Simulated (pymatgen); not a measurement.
# X-ray and neutron powder patterns of SrAl₂S₄

SrAl₂S₄ (space group Cccm, No. 66), with a = 5.931 Å, b = 10.546 Å and c = 10.587 Å (computed by DFT). The two patterns below are simulations from the same structure, for Cu Kα₁ radiation (1.5406 Å) and neutrons of 1.494 Å (without magnetic scattering). The axis Q = 4π sin θ/λ doesn’t depend on the wavelength, so lines of the same planes stand at the same place.

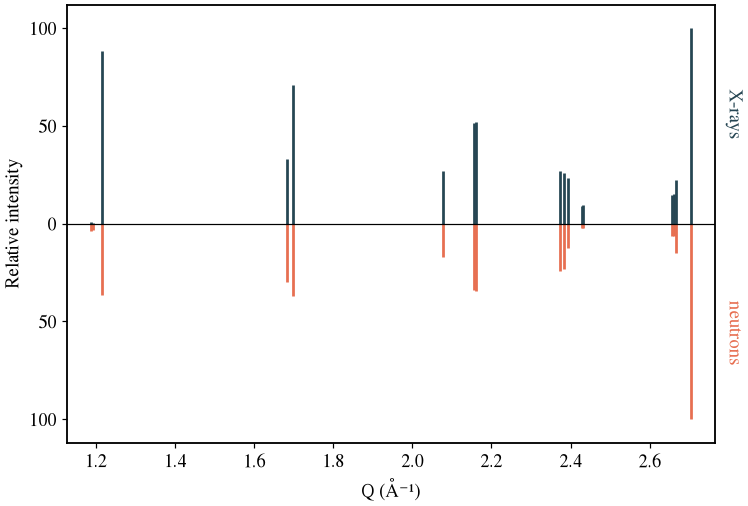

(222), at d = 2.323 Å, is the strongest line with both in the range shown. (110) goes from 88 % with X-rays to 37 % with neutrons. X-rays scatter from electrons, so Sr with 38 of them outweighs Al with 13, and the atoms' scattering falls off towards high Q. Neutrons scatter from nuclei, without such a fall-off, and with scattering lengths that have nothing to do with the number of electrons: 7.0 fm for Sr, 2.8 fm for S and 3.4 fm for Al. The X-ray pattern was computed with B factors of 0.6 to 1.1 Å², the neutron pattern with B factors of 0.9 to 1.6 Å². Both patterns are scaled to their strongest line in the range shown; lines under about 2 % are missing. The run says nothing on whether this crystal structure is the stable one.

Run times and hardware (pymatgen, SrAl2S4), all on 1 thread of Arm Neoverse V1, shared host:

| run | wall time |
| --- | --- |
| X-ray powder pattern | 1.5 s |
| neutron powder pattern | 1.5 s |
